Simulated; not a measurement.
# B2O: a line through an energy map, part 2 of 2

How does the energy of B2O (P-3m1, No. 164; 6 atoms in the cell) vary with volume per atom at fixed shape, at shift of B3 along [0 0 1] = −0.038 Å?

DFT PBE+D3(BJ), scalar-relativistic, plane waves, PAW. The steps go on from the part before.

## (12) Grid point (−0.038 Å, 9.812 Å³)

Contents of input.yaml:

```yaml
crystal:
  lattice:
    - [2.614958379, 0.0, 0.0]
    - [-1.3074791895, 2.264620386, 0.0]
    - [0.0, 0.0, 9.9414239964]
  atoms:
    - { symbol: B, position: [0.0, 0.0, 0.4099026039] }
    - { symbol: B, position: [0.0, 0.0, 0.5900973961] }
    - { symbol: B, position: [0.6666666667, 0.3333333333, 0.025440389] }
    - { symbol: B, position: [0.3333333333, 0.6666666667, 0.974559611] }
    - { symbol: O, position: [0.6666666667, 0.3333333333, 0.3525784977] }
    - { symbol: O, position: [0.3333333333, 0.6666666667, 0.6474215023] }
basis:
  ecutwfc: 520.0
kpoints:
  mp_grid: { grid: [18, 18, 4] }
hamiltonian:
  xc: pbe
  dispersion: d3bj
scf:
  occupations: { method: gaussian, width: 0.15 }
output:
  forces: true
  stress: true
  eigenvalues: true
```

The run is started by

```
$ dft run input.yaml --threads 2 --pin off --max-ram 4096MiB --backend cpu --events-out ev --progress --plain --runs-dir out
```

What it wrote, shortened:

```text
Warning: RAYON_NUM_THREADS=2 ignored (pool sized by the plan → 2); use --threads N
[...]
Pseudopotentials: kind: paw
Pseudopotential: B, paw, valence charge 3, recommended cutoff 420 eV (normal), B.paw
Pseudopotential: O, paw, valence charge 6, recommended cutoff 420 eV (normal), O.paw
Functional definition: PBE
[...]
Crystal: 6 atoms, lattice volume = 58.872 Å³
Basis set: ecut = 520 eV, 1561 PW (Γ), exchange–correlation on 40×40×150 points (8 copies of the dense FFT grid, shifted against one another)
Bands: 18, of which v1, the nominal top of the filled ones, is band 12 counted from 1 (11 counted from 0)
Symmetry: 12 space group operations
Space group: P-3m1 (ITA 164), of the structure as read, at distance tolerance 3.9e-5 Å
k-points: 138 of 1296
[...]
SCF iter   1: F=—  HF=-1757.067999 eV  |F-HF|=—  |Δ(HF+E_count)|=         —  Δρ=7.21e-3  dr2=3.67e-2  ethr=1.77e-3  ⟨swp⟩=5.6  Hψ=12560  notcnv=0
[...]
SCF converged after 7 iterations
Free energy (F): -1757.057419 eV
[...]
E sigma→0 (E₀):  -1757.050345 eV
Entropy (-TS):   -0.014149 eV (-2.358 meV/atom)
Fermi energy:    5.873973 eV
[...]
--- Forces (eV/Å), atoms counted from 1 ---
  atom   1  B      0.00000000     0.00000000     0.17229879
  atom   2  B     -0.00000000    -0.00000000    -0.17229879
  atom   3  B     -0.00000000     0.00000000    -0.54390629
  atom   4  B      0.00000000     0.00000000     0.54390629
  atom   5  O      0.00000000     0.00000000     0.61435802
  atom   6  O     -0.00000000    -0.00000000    -0.61435802
[...]
--- Stress (GPa, compression-positive) ---
      -11.081240      -0.000000      -0.000000
       -0.000000     -11.081240       0.000000
       -0.000000       0.000000      -6.946568
  P = ⅓ Tr σ = -9.7030 GPa (-97.030 kbar)
--- Band table (eV; the first three rows and the last of 138) ---
  k-point 0: bands = ["-17.5349", "-17.0828", "-6.3433", "-4.5737", "-0.5153", "0.4207", "0.4207", "0.5134", "0.5134", "1.9498", "3.8915", "9.2184", "9.2184", "9.3971", "9.6868", "10.7758", "11.6785", "11.6785"]
[...]
```

Run time: 5.3 s. Hardware: 2 threads of Arm Neoverse V1, shared host; peak memory 0.43 GiB.

That is 21 meV/atom from the zero.

## (13) The run at (−0.038 Å, 10.065 Å³)

Changes to input.yaml since step 12:

```diff
@@ -2,5 +2,5 @@
   lattice:
-    - [2.614958379, 0.0, 0.0]
-    - [-1.3074791895, 2.264620386, 0.0]
-    - [0.0, 0.0, 9.9414239964]
+    - [2.6372432779, 0.0, 0.0]
+    - [-1.318621639, 2.2839196747, 0.0]
+    - [0.0, 0.0, 10.0261456621]
   atoms:
```

The run is started by

```
$ dft run input.yaml --threads 2 --pin off --max-ram 4096MiB --backend cpu --events-out ev --progress --plain --runs-dir out
```

What it wrote, shortened:

```text
[...]
SCF converged after 7 iterations
Free energy (F): -1756.950730 eV
[...]
E sigma→0 (E₀):  -1756.943735 eV
Entropy (-TS):   -0.013990 eV (-2.332 meV/atom)
Fermi energy:    5.611007 eV
[...]
--- Forces (eV/Å), atoms counted from 1 ---
  atom   1  B      0.00000000    -0.00000000     0.20971190
  atom   2  B     -0.00000000     0.00000000    -0.20971190
  atom   3  B      0.00000000    -0.00000000    -0.82111688
  atom   4  B     -0.00000000     0.00000000     0.82111688
  atom   5  O      0.00000000    -0.00000000     0.77105445
  atom   6  O     -0.00000000     0.00000000    -0.77105445
[...]
--- Stress (GPa, compression-positive) ---
      -14.747231       0.000000      -0.000000
        0.000000     -14.747231      -0.000000
       -0.000000       0.000000      -8.698899
  P = ⅓ Tr σ = -12.7311 GPa (-127.311 kbar)
--- Band table (eV; the first three rows and the last of 138) ---
  k-point 0: bands = ["-17.5751", "-17.1464", "-6.4549", "-4.6707", "-0.6528", "0.2204", "0.2204", "0.3114", "0.3114", "1.7926", "3.6205", "8.8461", "8.8812", "8.8812", "9.2890", "10.3771", "11.2880", "11.2880"]
[...]
```

Wall time 5.5 s (2 threads of Arm Neoverse V1, shared host); peak memory 0.43 GiB.

Energy on the map's scale: 39 meV/atom.

## (14) Point (−0.038 Å, 10.319 Å³)

Changes to input.yaml since step 13:

```diff
@@ -2,5 +2,5 @@
   lattice:
-    - [2.6372432779, 0.0, 0.0]
-    - [-1.318621639, 2.2839196747, 0.0]
-    - [0.0, 0.0, 10.0261456621]
+    - [2.6592436964, 0.0, 0.0]
+    - [-1.3296218482, 2.3029725959, 0.0]
+    - [0.0, 0.0, 10.1097858032]
   atoms:
```

The run is started by

```
$ dft run input.yaml --threads 2 --pin off --max-ram 4096MiB --backend cpu --events-out ev --progress --plain --runs-dir out
```

What it wrote, shortened:

```text
Warning: RAYON_NUM_THREADS=2 ignored (pool sized by the plan → 2); use --threads N
[...]
Pseudopotentials: kind: paw
Pseudopotential: B, paw, valence charge 3, recommended cutoff 420 eV (normal), B.paw
Pseudopotential: O, paw, valence charge 6, recommended cutoff 420 eV (normal), O.paw
Functional definition: PBE
[...]
Crystal: 6 atoms, lattice volume = 61.914 Å³
Basis set: ecut = 520 eV, 1645 PW (Γ), exchange–correlation on 40×40×160 points (8 copies of the dense FFT grid, shifted against one another)
Bands: 18, of which v1, the nominal top of the filled ones, is band 12 counted from 1 (11 counted from 0)
Symmetry: 12 space group operations
Space group: P-3m1 (ITA 164), of the structure as read, at distance tolerance 4.0e-5 Å
k-points: 138 of 1296
[...]
SCF iter   1: F=—  HF=-1756.824178 eV  |F-HF|=—  |Δ(HF+E_count)|=         —  Δρ=6.31e-3  dr2=2.91e-2  ethr=1.77e-3  ⟨swp⟩=5.6  Hψ=12572  notcnv=0
[...]
SCF converged after 7 iterations
Free energy (F): -1756.816934 eV
[...]
E sigma→0 (E₀):  -1756.809926 eV
Entropy (-TS):   -0.014017 eV (-2.336 meV/atom)
Fermi energy:    5.360760 eV
[...]
--- Forces (eV/Å), atoms counted from 1 ---
  atom   1  B      0.00000000     0.00000000     0.24146625
  atom   2  B      0.00000000    -0.00000000    -0.24146625
  atom   3  B      0.00000000     0.00000000    -1.07786347
  atom   4  B      0.00000000    -0.00000000     1.07786347
  atom   5  O      0.00000000     0.00000000     0.90875098
  atom   6  O      0.00000000    -0.00000000    -0.90875098
[...]
--- Stress (GPa, compression-positive) ---
      -17.944069      -0.000000       0.000000
       -0.000000     -17.944069      -0.000000
        0.000000      -0.000000     -10.188100
  P = ⅓ Tr σ = -15.3587 GPa (-153.587 kbar)
--- Band table (eV; the first three rows and the last of 138) ---
  k-point 0: bands = ["-17.6139", "-17.2073", "-6.5606", "-4.7649", "-0.7858", "0.0294", "0.0294", "0.1189", "0.1189", "1.6422", "3.3599", "8.3187", "8.5581", "8.5581", "8.8852", "10.0208", "10.9123", "10.9123"]
[...]
```

Wall time 5.5 s (2 threads of Arm Neoverse V1, shared host); peak memory 0.44 GiB.

Energy on the map's scale: 61 meV/atom.

## (15) Variant: ecutwfc 550 eV

Changes to input.yaml since step 14:

```diff
@@ -13,3 +13,3 @@
 basis:
-  ecutwfc: 520.0
+  ecutwfc: "550 eV"
 kpoints:
@@ -23,3 +23,3 @@
   forces: true
+  eigenvalues: true
   stress: true
-  eigenvalues: true
```

The run is started by

```
$ dft run input.yaml --threads 2 --pin off --max-ram 4096MiB --backend cpu --events-out ev --progress --plain --runs-dir out
```

What it wrote, shortened:

```text
Warning: RAYON_NUM_THREADS=2 ignored (pool sized by the plan → 2); use --threads N
[...]
Pseudopotentials: kind: paw
Pseudopotential: B, paw, valence charge 3, recommended cutoff 420 eV (normal), B.paw
Pseudopotential: O, paw, valence charge 6, recommended cutoff 420 eV (normal), O.paw
Functional definition: PBE
[...]
Crystal: 6 atoms, lattice volume = 61.914 Å³
Basis set: ecut = 550 eV, 1803 PW (Γ), exchange–correlation on 48×48×160 points (8 copies of the dense FFT grid, shifted against one another)
Bands: 18, of which v1, the nominal top of the filled ones, is band 12 counted from 1 (11 counted from 0)
Symmetry: 12 space group operations
Space group: P-3m1 (ITA 164), of the structure as read, at distance tolerance 4.0e-5 Å
k-points: 138 of 1296
[...]
SCF iter   1: F=—  HF=-1756.824552 eV  |F-HF|=—  |Δ(HF+E_count)|=         —  Δρ=6.31e-3  dr2=2.91e-2  ethr=1.77e-3  ⟨swp⟩=5.5  Hψ=12530  notcnv=0
[...]
SCF converged after 7 iterations
Free energy (F): -1756.817339 eV
[...]
E sigma→0 (E₀):  -1756.810331 eV
Entropy (-TS):   -0.014017 eV (-2.336 meV/atom)
Fermi energy:    5.360724 eV
[...]
--- Forces (eV/Å), atoms counted from 1 ---
  atom   1  B      0.00000000     0.00000000     0.24128930
  atom   2  B      0.00000000    -0.00000000    -0.24128930
  atom   3  B      0.00000000     0.00000000    -1.07789629
  atom   4  B      0.00000000    -0.00000000     1.07789629
  atom   5  O      0.00000000     0.00000000     0.90888226
  atom   6  O      0.00000000    -0.00000000    -0.90888226
[...]
--- Stress (GPa, compression-positive) ---
      -17.946055       0.000000      -0.000000
        0.000000     -17.946055      -0.000000
        0.000000      -0.000000     -10.188637
  P = ⅓ Tr σ = -15.3602 GPa (-153.602 kbar)
--- Band table (eV; the first three rows and the last of 138) ---
  k-point 0: bands = ["-17.6139", "-17.2073", "-6.5607", "-4.7649", "-0.7858", "0.0294", "0.0294", "0.1189", "0.1189", "1.6421", "3.3599", "8.3186", "8.5580", "8.5580", "8.8852", "10.0207", "10.9122", "10.9122"]
[...]
```

It took 6.3 s on 2 threads of Arm Neoverse V1, shared host; peak memory 0.46 GiB.

```
    run     ending  energy change  pressure (GPa)  gap (eV)  force (eV/Å)  cycles   time
step 14  converged              0           -15.4      0.00          1.08       7  5.5 s
variant  converged  -0.1 meV/atom           -15.4      0.00          1.08       7  6.3 s
```

Changing the cutoff leaves the energy as it was (-0.1 meV/atom).

## (16) Results

What follows sums up all 2 parts.

```
volume per atom at fixed shape (Å³)  step  energy (meV/atom)  slope (meV/atom per Å³)  pressure (GPa)  largest force on an atom (eV/Å)
                              7.784     3                154                     −246            39.4                             2.72
                              8.038     4                 99                     −187            29.9                             2.18
                              8.291     5                 58                     −136            21.7                             1.69
                              8.545     6                 30                      −91            14.6                             1.24
                              8.798     8                 12                      −52             8.3                             0.82
                              9.052     9                2.9                      −18             2.9                             0.44
                              9.305    10                2.2                       12            −1.9                             0.22
                              9.558    11                  9                       38            −6.1                             0.43
                              9.812    12                 21                       61            −9.7                             0.61
                             10.065    13                 39                       79           −12.7                             0.82
                             10.319    14                 61                       96           −15.4                             1.08
```

Energies count from the relaxed crystal. Slopes come from the forces (and the stress, where the cell changes), not from differences of energies.

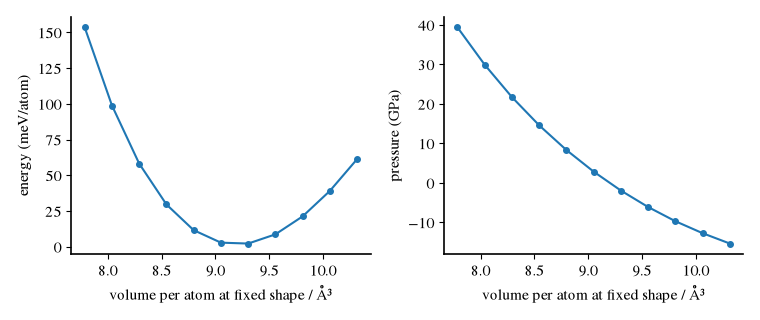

Energy and pressure along the line.

```
                                               run        outcome
 step 7, run with n_extra_bands 8 (against step 6)   0.0 meV/atom
step 15, run with ecutwfc 550 eV (against step 14)  -0.1 meV/atom
```

**Reading.** The lowest point of the line is at 9.305 Å³, 2.2 meV/atom from the zero. A fit to energies and slopes at the lowest point and its two neighbours puts the minimum at 9.1984 Å³, with a curvature of about 120 meV/atom per (Å³)². V·d²E/dV² there is about 170 GPa, a bulk modulus under this line's constraint. The highest point computed, at 7.784 Å³, lies 151 meV/atom above the lowest. This is one cut through a surface in two coordinates; the map's lowest point lies off it. A rigid map gives upper bounds: relaxing the other coordinates can only lower a point. The final runs have no spin polarisation, so no magnetic state was tried and one may lie lower.
